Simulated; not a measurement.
# TiO2: In on a Ti site, part 2 of 3

What does In on a Ti site do to the electrons of TiO2 (I4_1/amd host)? The defect is relaxed in a supercell and its densities are compared with the perfect crystal's.

DFT PBE, scalar-relativistic, plane waves, PAW.

## (4) The neutral defect

Input file input.yaml:

```yaml
crystal:
  lattice:
    - [5.6763, -1.8921, -4.7573]
    - [-1.8921, 5.6763, -4.7573]
    - [7.5684, 7.5684, 0.0]
  atoms:
    - { symbol: In, position: [-0.000270433, 0.0001910909, -0.0002451119], spin: 0.2 }
    - { symbol: Ti, position: [0.4992441872, 0.5004283079, 7.598e-06] }
    - { symbol: Ti, position: [0.7470501551, 0.2463955675, 0.2534600683] }
    - { symbol: Ti, position: [0.2508194128, 0.7510596971, 0.2492366471] }
    - { symbol: Ti, position: [0.50075646, 0.4986614415, 0.4999513571] }
    - { symbol: Ti, position: [-0.0004431056, 0.0002842162, 0.4999232558] }
    - { symbol: Ti, position: [0.248676249, 0.7486945982, 0.750527863] }
    - { symbol: Ti, position: [0.7529293634, 0.2526389412, 0.7462669874] }
    - { symbol: Ti, position: [0.6182567095, 0.8707554933, 0.2540167404] }
    - { symbol: Ti, position: [0.1247092805, 0.3756758982, 0.2501652263] }
    - { symbol: Ti, position: [0.3721843047, 0.1239432353, 0.501386538] }
    - { symbol: Ti, position: [0.8754740038, 0.62800202, 0.4980508268] }
    - { symbol: Ti, position: [0.1284732478, 0.3815843636, 0.7451146845] }
    - { symbol: Ti, position: [0.623933082, 0.87476539, 0.7495478719] }
    - { symbol: Ti, position: [0.8688755415, 0.616774849, 0.0033681421] }
    - { symbol: Ti, position: [0.3827060935, 0.1311177296, -0.0038470481] }
    - { symbol: O, position: [0.7716768133, 0.7682412669, 0.1154969784], spin: 0.2 }
    - { symbol: O, position: [0.2916554945, 0.2902572386, 0.1059019568] }
    - { symbol: O, position: [0.5334496827, 0.035709994, 0.362455604] }
    - { symbol: O, position: [0.0387260718, 0.5447752055, 0.3501702367] }
    - { symbol: O, position: [0.2906798601, 0.291429049, 0.6030085235] }
    - { symbol: O, position: [0.7889885558, 0.7914279166, 0.6043795687] }
    - { symbol: O, position: [0.0353408665, 0.5349714927, 0.8534029748] }
    - { symbol: O, position: [0.5465906834, 0.0382862253, 0.8561818142] }
    - { symbol: O, position: [0.4118629328, 0.6638468136, 0.3578355859] }
    - { symbol: O, position: [0.9144649088, 0.1679896492, 0.3569839747] }
    - { symbol: O, position: [0.1633296507, 0.9163562033, 0.6051191297] }
    - { symbol: O, position: [0.6657387164, 0.4180590931, 0.6031657253] }
    - { symbol: O, position: [0.9195841256, 0.1797688283, 0.840172816], spin: 0.2 }
    - { symbol: O, position: [0.4168727562, 0.663771401, 0.8535615041] }
    - { symbol: O, position: [0.6614479408, 0.4108417975, 0.1065806311] }
    - { symbol: O, position: [0.1838349298, 0.9180348377, 0.1055368697], spin: 0.2 }
    - { symbol: O, position: [0.8195225172, 0.080160003, 0.1592763651], spin: 0.2 }
    - { symbol: O, position: [0.335529502, 0.5831817508, 0.1458547121] }
    - { symbol: O, position: [0.5817600957, 0.3336183657, 0.39667423] }
    - { symbol: O, position: [0.0834531027, 0.8359890579, 0.3951090551] }
    - { symbol: O, position: [0.3354681733, 0.5879428813, 0.6417251995] }
    - { symbol: O, position: [0.8311699677, 0.0854045837, 0.6424901095] }
    - { symbol: O, position: [0.0822364286, 0.8150338756, 0.8949149375], spin: 0.2 }
    - { symbol: O, position: [0.5888094729, 0.3380814752, 0.8932473287] }
    - { symbol: O, position: [0.2078478527, 0.21081134, 0.3957533582] }
    - { symbol: O, position: [0.7080993383, 0.7092501343, 0.3968704365] }
    - { symbol: O, position: [0.9638788531, 0.465769094, 0.6371293021] }
    - { symbol: O, position: [0.4549825537, 0.9607851179, 0.6495088518] }
    - { symbol: O, position: [0.7093328967, 0.7082079133, 0.8940876769] }
    - { symbol: O, position: [0.2313301411, 0.2280478907, 0.8842686725], spin: 0.2 }
    - { symbol: O, position: [0.4646444356, 0.9640844578, 0.1461581728] }
    - { symbol: O, position: [0.9612218962, 0.4528179789, 0.1436568863] }
magnetization:
  spin_polarized: true
basis:
  ecutwfc: 420
  fft_grid_basis: typed
kpoints:
  mp_grid: { grid: [2, 2, 1] }
hamiltonian:
  xc: pbe
  pseudopotentials: { kind: paw }
scf:
  occupations: { method: gaussian, width: 0.05 }
output:
  forces: true
  stress: false
  eigenvalues: true
  bader: true
  write_density: true
  volumetric_format: npy
  populations: true
```

On the command line:

```console
> dft run input.yaml --threads 4 --pin off --max-ram 10240MiB --backend cpu --events-out ev --progress --plain --runs-dir out
```

Standard output:

```text
Warning: RAYON_NUM_THREADS=4 ignored (pool sized by the plan → 4); use --threads N
[... 10 set-up lines as earlier in the session ...]
Crystal: 48 atoms, lattice volume = 545.003 Å³
Basis set: ecut = 420 eV, 10631 PW (Γ), exchange–correlation on 108×108×144 points (8 copies of the dense FFT grid, shifted against one another)
Bands: 242, of which v1, the nominal top of the filled ones, is band 193 counted from 1 (192 counted from 0)
[... 2 set-up lines as earlier in the session ...]
Magnetic group: BNS 1.1 (UNI 1), of the structure as read, at distance tolerance 8.2e-5 Å
k-points: 4
[... 7 set-up lines as earlier in the session ...]
Initial density: superposition of atomic densities (chi_scale 0.1, normalization cell, long waves kept (reshape's long-wave potential 0.05 eV rms))
Starting moments: Σ|m| = 1.4 μB on 7 of 48 sites
[... 2 set-up lines as earlier in the session ...]
SCF iter   1: F=—  HF=-61304.142591 eV  |F-HF|=—  |Δ(HF+E_count)|=         —  Δρ=3.48e-2 (↑3.39e-2 ↓3.48e-2)  dr2=3.31e1  dr2_m=1.10e-1  M=1.000 μB ∫|m|=1.211 μB  β_m=0.30  ethr=3.10e-3  ⟨swp⟩=5.0  Hψ=7302  notcnv=0  defer=2
Mixer restart at iter 1: flushing history
preconditioner: auto → Kerker (q_TF=auto, 2.575 Å⁻¹)  [metal: Δε(μ)=0.018 eV  Ē_g=10.031 eV  σ=0.050 eV  W_gap=0.19  n_scr=154 (ndim 8)  ℏωp=25.9 eV  f_vac=0.000  D(μ)=16.62/eV (n_scr^D=114)]
spin=Collinear: Kerker preconditioning applied to the charge; magnetization (m = ρ↑ − ρ↓) channel mixes plain (no charge-response kernel on spin).
SCF iter   2: F=—  HF=-61302.671338 eV  |F-HF|=—  |Δ(HF+E_count)|=    1.47e0  Δρ=2.33e-2 (↑2.20e-2 ↓2.33e-2)  dr2=1.49e1  dr2_m=9.16e-2  M=1.000 μB ∫|m|=1.214 μB  β_m=0.51  ethr=3.10e-3  ⟨swp⟩=3.0  Hψ=3261  notcnv=0  defer=339
SCF iter   3: F=—  HF=-61308.882417 eV  |F-HF|=—  |Δ(HF+E_count)|=    6.21e0  Δρ=1.21e-2 (↑1.09e-2 ↓1.21e-2)  dr2=3.56e0  dr2_m=2.75e-2  M=0.961 μB ∫|m|=1.173 μB  β_m=0.65  ethr=3.10e-3  ⟨swp⟩=2.0  Hψ=2797  notcnv=0  defer=339
SCF iter   4: F=—  HF=-61310.311491 eV  |F-HF|=—  |Δ(HF+E_count)|=    1.43e0  Δρ=9.13e-3 (↑7.69e-3 ↓9.13e-3)  dr2=1.45e0  dr2_m=7.05e-2  M=0.468 μB ∫|m|=0.757 μB  β_m=0.68  ethr=9.24e-4  ⟨swp⟩=2.0  Hψ=3276  notcnv=0  defer=336
SCF iter   5: F=—  HF=-61310.359392 eV  |F-HF|=—  |Δ(HF+E_count)|=   4.79e-2  Δρ=4.05e-3 (↑3.75e-3 ↓4.05e-3)  dr2=4.41e-1  dr2_m=1.64e-2  M=0.326 μB ∫|m|=0.555 μB  β_m=0.79  ethr=3.77e-4  ⟨swp⟩=2.0  Hψ=2642  notcnv=0  defer=336
SCF iter   6: F=—  HF=-61310.411078 eV  |F-HF|=—  |Δ(HF+E_count)|=   5.17e-2  Δρ=3.24e-3 (↑2.94e-3 ↓3.24e-3)  dr2=2.73e-1  dr2_m=5.99e-4  M=0.331 μB ∫|m|=0.444 μB  β_m=0.70  ethr=1.14e-4  ⟨swp⟩=2.0  Hψ=2931  notcnv=0  defer=336
SCF iter   7: F=—  HF=-61310.406085 eV  |F-HF|=—  |Δ(HF+E_count)|=   4.99e-3  Δρ=1.58e-3 (↑1.58e-3 ↓1.55e-3)  dr2=5.76e-2  dr2_m=8.59e-4  M=0.160 μB ∫|m|=0.266 μB  β_m=0.72  ethr=7.08e-5  ⟨swp⟩=2.4  Hψ=2922  notcnv=0  defer=340
preconditioner: auto → Resta (q_TF=auto, 2.575 Å⁻¹)  ε∞=7.6  [insulator: Δε(μ)=0.050 eV  Ē_g=10.049 eV  σ=0.050 eV  W_gap=0.52  n_scr=154 (ndim 8)  ℏωp=25.9 eV  f_vac=0.090  D(μ)=12.53/eV (n_scr^D=78)  ε∞_Penn≈7.6]
spin=Collinear: Resta preconditioning applied to the charge; magnetization (m = ρ↑ − ρ↓) channel mixes plain (no charge-response kernel on spin).
SCF iter   8: F=—  HF=-61310.422099 eV  |F-HF|=—  |Δ(HF+E_count)|=   1.60e-2  Δρ=8.73e-4 (↑7.88e-4 ↓8.73e-4)  dr2=1.52e-2  dr2_m=1.21e-4  M=0.187 μB ∫|m|=0.260 μB  β_m=0.70  ethr=1.50e-5  ⟨swp⟩=2.0  Hψ=2766  notcnv=0  defer=342
SCF iter   9: F=—  HF=-61310.424171 eV  |F-HF|=—  |Δ(HF+E_count)|=   2.07e-3  Δρ=4.93e-4 (↑4.57e-4 ↓4.93e-4)  dr2=4.88e-3  dr2_m=1.03e-4  M=0.141 μB ∫|m|=0.203 μB  β_m=0.63  ethr=3.94e-6  ⟨swp⟩=2.0  Hψ=2907  notcnv=0  defer=342
[... 8 lines left out ...]
SCF iter  18: F=—  HF=-61310.425009 eV  |F-HF|=—  |Δ(HF+E_count)|=   5.25e-6  Δρ=2.43e-5 (↑1.32e-5 ↓2.43e-5)  dr2=4.41e-6  dr2_m=9.95e-7  M=0.021 μB ∫|m|=0.029 μB  β_m=0.86  ethr=1.08e-9  ⟨swp⟩=3.0  Hψ=3016  notcnv=0  defer=342
SCF iter  19: F=—  HF=-61310.425013 eV  |F-HF|=—  |Δ(HF+E_count)|=   3.32e-6  Δρ=1.44e-5 (↑1.37e-5 ↓1.44e-5)  dr2=2.83e-6  dr2_m=3.72e-7  M=0.009 μB ∫|m|=0.012 μB  β_m=0.87  ethr=1.08e-9  ⟨swp⟩=2.2  Hψ=3002  notcnv=0  defer=342
SCF iter  20: F=—  HF=-61310.425013 eV  |F-HF|=—  |Δ(HF+E_count)|=   4.93e-7  Δρ=1.08e-5 (↑1.01e-5 ↓1.08e-5)  dr2=1.77e-6  dr2_m=1.84e-7  M=0.004 μB ∫|m|=0.007 μB  β_m=0.78  ethr=7.36e-10  ⟨swp⟩=2.0  Hψ=3162  notcnv=0  defer=342
SCF iter  21: F=—  HF=-61310.425013 eV  |F-HF|=—  |Δ(HF+E_count)|=   8.94e-8  Δρ=6.24e-6 (↑6.24e-6 ↓4.63e-6)  dr2=1.65e-7  dr2_m=1.09e-7  M=0.002 μB ∫|m|=0.005 μB  β_m=0.89  ethr=4.59e-10  ⟨swp⟩=2.0  Hψ=2813  notcnv=0  defer=342
SCF iter  22: F=—  HF=-61310.425013 eV  |F-HF|=—  |Δ(HF+E_count)|=   2.08e-7  Δρ=4.97e-6 (↑4.97e-6 ↓4.74e-6)  dr2=2.91e-7  dr2_m=4.75e-8  M=0.001 μB ∫|m|=0.003 μB  β_m=0.89  ethr=4.30e-11  ⟨swp⟩=2.5  Hψ=3005  notcnv=0  defer=342
SCF iter  23: F=—  HF=-61310.425013 eV  |F-HF|=—  |Δ(HF+E_count)|=   9.86e-9  Δρ=3.74e-6 (↑3.74e-6 ↓1.69e-6)  dr2=1.06e-7  dr2_m=1.93e-8  M=0.000 μB ∫|m|=0.002 μB  β_m=0.90  ethr=4.30e-11  ⟨swp⟩=2.0  Hψ=3000  notcnv=0  defer=342
SCF iter  24: F=—  HF=-61310.425013 eV  |F-HF|=—  |Δ(HF+E_count)|=   1.70e-8  Δρ=2.78e-6 (↑1.25e-6 ↓2.78e-6)  dr2=7.52e-8  dr2_m=6.73e-9  M=-0.000 μB ∫|m|=0.001 μB  β_m=0.85  ethr=2.75e-11  ⟨swp⟩=2.0  Hψ=2980  notcnv=0  defer=342
SCF iter  25: F=—  HF=-61310.425013 eV  |F-HF|=—  |Δ(HF+E_count)|=   2.17e-9  Δρ=1.43e-6 (↑8.51e-7 ↓1.43e-6)  dr2=2.27e-8  dr2_m=2.22e-9  M=-0.000 μB ∫|m|=0.001 μB  β_m=0.82  ethr=1.95e-11  ⟨swp⟩=2.0  Hψ=2669  notcnv=0  defer=342
SCF iter  26: F=—  HF=-61310.425013 eV  |F-HF|=—  |Δ(HF+E_count)|=  7.57e-10  Δρ=1.03e-6 (↑1.03e-6 ↓7.97e-7)  dr2=1.63e-8  dr2_m=7.71e-10  M=-0.000 μB ∫|m|=0.000 μB  β_m=0.72  ethr=5.90e-12  ⟨swp⟩=7.8  Hψ=7835  notcnv=0
SCF iter  27: F=-61310.425013 eV  HF=-61310.425013 eV  |F-HF|=3.24e-9  |Δ(HF+E_count)|=  1.53e-10  Δρ=5.19e-7 (↑4.57e-7 ↓5.19e-7)  dr2=4.38e-9  dr2_m=2.38e-10  M=-0.000 μB ∫|m|=0.000 μB  ethr=4.23e-12  ⟨swp⟩=2.1  Hψ=3506  notcnv=0
SCF 1 converged in 27 iterations: F = -61310.425013 eV  dr2 = 4.38e-9
WARN: the starting moments were not kept: the SCF closed with an absolute magnetisation of 1.7e-4 μB, where they sum to 1.4 μB in size (7 sites). That is at most 0.1 of that sum. Measured as dr2_m measures the in/out step, that magnetisation stands 2.0e-9 eV from none, at or under the dr2_threshold of 1.0e-7 eV: it is no larger than a step whose dr2_m would equal this threshold. The system may hold no moment; this SCF shows only that its start led to no more than that. To try another start: raise the starting moments (crystal.atoms[].spin, magnetization.per_species, magnetization.initial_magnetization, or on a non-collinear deck that types none of these the spinor_matrix: blocks that start its atoms; where the total moment is fixed, keep their sum and leave initial_magnetization as it is; typed ones take the place of any that the run laid by itself, positive ones on a crystal's lanthanoids without a Hubbard term where scf.initial_density.shell_occupations: [] is typed) or, if the notice of its spin-set hold's release reads "site moments contracting" or "site moments show no strong build", lengthen the hold (scf.mixing.spin_hold: { on: { confirm: 4 } }). Each may lead to a state that holds a moment. A second SCF, from the converged charge density, with the starting moments and any scf.initial_density.shell_occupations laid on it anew, would have followed, and was not run: the deck does not ask for one (magnetization.retry_lost_moments is false, the default). To let it run, set magnetization.retry_lost_moments: true and run the deck again, where that key's refused combinations let it; where memory then withholds it, that run's warning says so.
SCF converged after 27 iterations
Magnetization: -0.0001 μB (192.4999 up, 192.5001 down)
Absolute magnetization: 0.0002 μB (∫|ρ↑−ρ↓|, with the PAW one-centre terms)
Spin contamination: 0.0000 ħ² per cell (⟨S²⟩ above its minimum at these occupations)
Per-site moments (μB) at R_I (Å): [(-4.6118518499828216e-8, 0.8488960774314305), (1.5773874066661963e-6, 0.7929865669188785), (1.425043957384912e-6, 0.7623949035531555), (1.3449516481530152e-6, 0.7615243257733133), (1.5740242708286642e-6, 0.789027868382064), (1.610544343270902e-6, 0.7929950585540975), (1.3125508928828572e-6, 0.7618272808353691), (1.4050166257049618e-6, 0.7628349824687122), (7.072839526725127e-7, 0.7782971920808919), (7.147157255321008e-7, 0.792515670156992), (7.217882253026358e-7, 0.7795919101755223), (7.634274263054044e-7, 0.7815038199670943), (5.105686631853175e-7, 0.7789402045506693), (6.945087825585145e-7, 0.7922282333868429), (5.79891850201267e-7, 0.787822181167512), (4.713799431229056e-7, 0.7866952029118096), (-6.901791731304957e-7, 0.787822181167512), (3.8848893979426536e-7, 0.7969476644117577), (-1.2893064555882802e-6, 0.7795919101755223), (-9.609542370639572e-7, 0.792515670156992), (1.7489899702379218e-7, 0.7912488363360398), (-6.664882109621528e-7, 0.7935413141434012), (-1.0930894522733257e-7, 0.7789402045506693), (6.657436029418483e-8, 0.794730938215209), (-7.773375726081592e-6, 0.7950707657350714), (-7.543281848198708e-6, 0.7932343963998617), (-6.912254452146672e-6, 0.7930361621879478), (-7.344129021798718e-6, 0.789027868382064), (-5.475035735603301e-6, 0.7628349824687122), (-7.069113958171458e-6, 0.7936964129761468), (-7.940454327759249e-6, 0.7953139754856073), (-4.974749662378755e-6, 0.7615243257733133), (-5.472094703298616e-6, 0.7623949035531555), (-7.016975834721443e-6, 0.7929865669188785), (-7.314107938220377e-6, 0.7895207183691609), (-6.936606538744231e-6, 0.7932520426975328), (-7.831395080887605e-6, 0.7949150983346945), (-7.502580030627315e-6, 0.7929950585540975), (-4.874748788377516e-6, 0.7618272808353691), (-8.021512126762415e-6, 0.7962579134707156), (-2.81250398018287e-7, 0.794232472646344), (-5.438833238033506e-7, 0.7895173130849897), (-1.1050712253183371e-6, 0.7815038199670943), (-8.844677528615318e-7, 0.7922282333868429), (2.327015831403361e-7, 0.797293534779277), (1.5638773784816275e-6, 0.7866952029118096), (-1.185184065974051e-6, 0.7782971920808919), (-5.455113151806611e-7, 0.794191749202641)]
Free energy (F): -61310.425013 eV
Harris-Foulkes:  -61310.425013 eV  (|F-HF|=3.24e-9)
Internal energy: -61310.404764 eV  (E = F + TS)
E sigma→0 (E₀):  -61310.414889 eV
Entropy (-TS):   -0.020249 eV (-0.422 meV/atom)
Fermi energy:    7.424032 eV
--- Per-component energies (eV) ---
  E_band       = -3405.605730
  E_kinetic    = 9972.293005
  E_local      = -28564.618010  (includes V_loc(G=0)·N_el)
  E_nonlocal   = 1945.366452
  E_hartree    = 11085.703543
  E_xc         = -4060.213211
  E_vxc        = -4970.639802  (∫ρ·V_xc dr)
  E_paw        = -24897.576797  (= ΣΔE_a)
  E_vpaw       = -3959.496873  (= ΣTr[D̂ρ^β])
  E_aug_tail   = 0.080651  (compensation charges beyond the density's cutoff)
  E_ewald      = -26791.440397
  E_smearing   = -0.020249  (= −TS)
  E_closure    = 0.000000  (closes the sum)
  Σ components = -61310.425013   (vs F -61310.425013, Δ=0.00e0)
--- Forces (eV/Å), atoms counted from 1 ---
  atom   1  In    -0.00758622     0.00560261     0.00950450
  atom   2  Ti    -0.01194464     0.00017207     0.00026995
  atom   3  Ti    -0.00623652     0.02426488    -0.00616442
  atom   4  Ti     0.01865832     0.00620575     0.01281874
  atom   5  Ti    -0.00348053    -0.00030996    -0.00526123
  atom   6  Ti     0.00005274     0.00748879     0.00739436
  atom   7  Ti    -0.00554508    -0.02064737    -0.01076399
  atom   8  Ti    -0.01511768     0.00115786     0.00794839
  atom   9  Ti     0.00444259     0.01279289    -0.00706434
  atom  10  Ti     0.00699574     0.00412542     0.00241907
  atom  11  Ti    -0.00558369    -0.00024017     0.02063822
  atom  12  Ti     0.01999930     0.00001530    -0.00623691
  atom  13  Ti     0.00747214    -0.00412135     0.01444832
  atom  14  Ti     0.00331245     0.00145289    -0.00508625
  atom  15  Ti    -0.00371287    -0.01779145    -0.00233793
  atom  16  Ti     0.01645978     0.00124441     0.01065435
  atom  17  O     -0.00180913    -0.00417524    -0.00716924
  atom  18  O     -0.00649533    -0.00088062     0.00152363
  atom  19  O      0.00466153     0.00301349    -0.00522144
  atom  20  O     -0.00342624    -0.00669455    -0.00419854
  atom  21  O      0.00336638    -0.00188886    -0.00916030
  atom  22  O     -0.00194747    -0.00147401     0.00654105
  atom  23  O     -0.00396549     0.00956920    -0.00540159
  atom  24  O     -0.00461280     0.00072234    -0.00430124
  atom  25  O     -0.01941434     0.00040576     0.00006944
  atom  26  O     -0.00010705     0.00002716    -0.00523113
  atom  27  O      0.00904347     0.00169657    -0.00562437
  atom  28  O      0.01412108     0.00290319    -0.00066115
  atom  29  O      0.00941001    -0.00750196    -0.00493037
  atom  30  O     -0.00998300    -0.00366324    -0.00132675
  atom  31  O      0.01543970    -0.00420866    -0.00537703
  atom  32  O     -0.00487241    -0.00900029    -0.00817013
  atom  33  O      0.00679322    -0.01255769     0.00480291
  atom  34  O      0.00570439     0.01395667     0.00255899
  atom  35  O     -0.00324472    -0.01418587    -0.00325295
  atom  36  O     -0.00467966    -0.01078586    -0.00005996
  atom  37  O     -0.00142484     0.01770571    -0.00276488
  atom  38  O      0.00211500    -0.00079603     0.00314753
  atom  39  O      0.00302054     0.00689562     0.00693918
  atom  40  O      0.00538536    -0.01116461    -0.00108636
  atom  41  O     -0.00371804    -0.00340670    -0.01420147
  atom  42  O     -0.00375793    -0.00462993     0.01089279
  atom  43  O     -0.02137657     0.00130293    -0.00173838
  atom  44  O      0.00308699     0.00262638     0.00666014
  atom  45  O      0.00550421     0.00496994    -0.00282198
  atom  46  O     -0.00829364     0.00288983    -0.00276658
  atom  47  O      0.00024493     0.00547920     0.00436980
  atom  48  O     -0.00296077     0.00144167     0.00477824
  max |Σ_I F_I| component: 6.79e-6 eV/Å
--- Band table (eV; the first three rows and the last of 8) ---
[... 4 lines left out ...]
--- Löwdin populations: 48 sites ---
  site symbol       q [e]    m [muB]
     0     In     11.8511     0.0000
     1     Ti     10.6509     0.0000
     2     Ti     10.6435     0.0000
     3     Ti     10.6430     0.0000
     4     Ti     10.6516     0.0000
     5     Ti     10.6496     0.0000
     6     Ti     10.6428     0.0000
     7     Ti     10.6434     0.0000
     8     Ti     10.6411     0.0000
     9     Ti     10.6443     0.0000
    10     Ti     10.6524     0.0000
    11     Ti     10.6522     0.0000
    12     Ti     10.6408     0.0000
    13     Ti     10.6446     0.0000
    14     Ti     10.6344     0.0000
    15     Ti     10.6347     0.0000
    16      O      6.6418    -0.0000
    17      O      6.6202     0.0000
    18      O      6.6288    -0.0000
    19      O      6.6308    -0.0000
    20      O      6.6285     0.0000
    21      O      6.6291    -0.0000
    22      O      6.6231    -0.0000
    23      O      6.6228     0.0000
    24      O      6.6333    -0.0000
    25      O      6.6306    -0.0000
    26      O      6.6347    -0.0000
    27      O      6.6374    -0.0000
    28      O      6.6423    -0.0000
    29      O      6.6337    -0.0000
    30      O      6.6298    -0.0000
    31      O      6.6411    -0.0000
    32      O      6.6419    -0.0000
    33      O      6.6336    -0.0000
    34      O      6.6376    -0.0000
    35      O      6.6343    -0.0000
    36      O      6.6329    -0.0000
    37      O      6.6305    -0.0000
    38      O      6.6410    -0.0000
    39      O      6.6299    -0.0000
    40      O      6.6291    -0.0000
    41      O      6.6287    -0.0000
    42      O      6.6286    -0.0000
    43      O      6.6304    -0.0000
    44      O      6.6203     0.0000
    45      O      6.6427     0.0000
    46      O      6.6228    -0.0000
    47      O      6.6226    -0.0000
  spilling = 0.003284 (of n_electrons = 385.000000)
--- Bader charges: 48 sites ---
  site symbol  charge [e]  shift [e]    m [muB]
     0     In      1.9636     0.0045     0.0000
     1     Ti      2.2709     0.0044     0.0000
     2     Ti      2.2695     0.0048     0.0000
     3     Ti      2.2683     0.0048     0.0000
     4     Ti      2.2730     0.0045     0.0000
     5     Ti      2.2727     0.0045     0.0000
     6     Ti      2.2684     0.0048     0.0000
     7     Ti      2.2696     0.0048     0.0000
     8     Ti      2.2759     0.0047     0.0000
     9     Ti      2.2740     0.0044     0.0000
    10     Ti      2.2738     0.0046     0.0000
    11     Ti      2.2741     0.0046     0.0000
    12     Ti      2.2759     0.0047     0.0000
    13     Ti      2.2741     0.0044     0.0000
    14     Ti      2.2749     0.0045     0.0000
    15     Ti      2.2746     0.0045     0.0000
    16      O     -1.1114     0.0019     0.0000
    17      O     -1.1157     0.0021     0.0000
    18      O     -1.1220     0.0022     0.0000
    19      O     -1.1282     0.0021     0.0000
    20      O     -1.1264     0.0022     0.0000
    21      O     -1.1253     0.0022     0.0000
    22      O     -1.1135     0.0021     0.0000
    23      O     -1.1189     0.0021     0.0000
    24      O     -1.1350     0.0022     0.0000
    25      O     -1.1298     0.0022     0.0000
    26      O     -1.1341     0.0021     0.0000
    27      O     -1.1356     0.0022     0.0000
    28      O     -1.1352     0.0034     0.0000
    29      O     -1.1317     0.0021     0.0000
    30      O     -1.1312     0.0021     0.0000
    31      O     -1.1325     0.0034     0.0000
    32      O     -1.1349     0.0034     0.0000
    33      O     -1.1319     0.0022     0.0000
    34      O     -1.1359     0.0022     0.0000
    35      O     -1.1339     0.0022     0.0000
    36      O     -1.1347     0.0022     0.0000
    37      O     -1.1297     0.0022     0.0000
    38      O     -1.1326     0.0034     0.0000
    39      O     -1.1312     0.0021     0.0000
    40      O     -1.1254     0.0021     0.0000
    41      O     -1.1266     0.0022     0.0000
    42      O     -1.1221     0.0022     0.0000
    43      O     -1.1281     0.0022     0.0000
    44      O     -1.1156     0.0021     0.0000
    45      O     -1.1115     0.0019     0.0000
    46      O     -1.1131     0.0021     0.0000
    47      O     -1.1191     0.0021     0.0000
  estimated error of the sums over rays = 6.5e-4 e
```

It took 3.1 min on 4 threads of AMD EPYC 7R43 (Zen 3), shared host; peak memory 3 GiB.

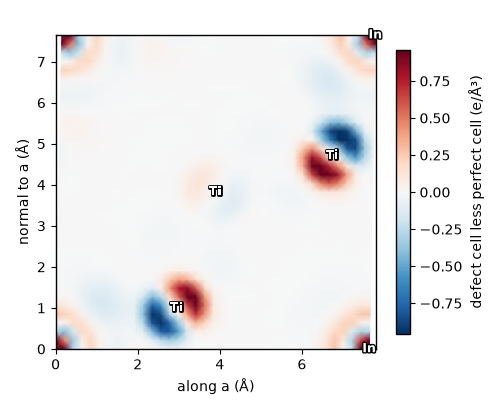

Density of the defect cell less that of the perfect one in a lattice plane of the grid's cell (edges 7.64 and 7.64 Å, at 0.000 of the third edge), which holds In and Ti; moved atoms show as pairs of gain and loss.

(Part 2 of 3 ends here.)
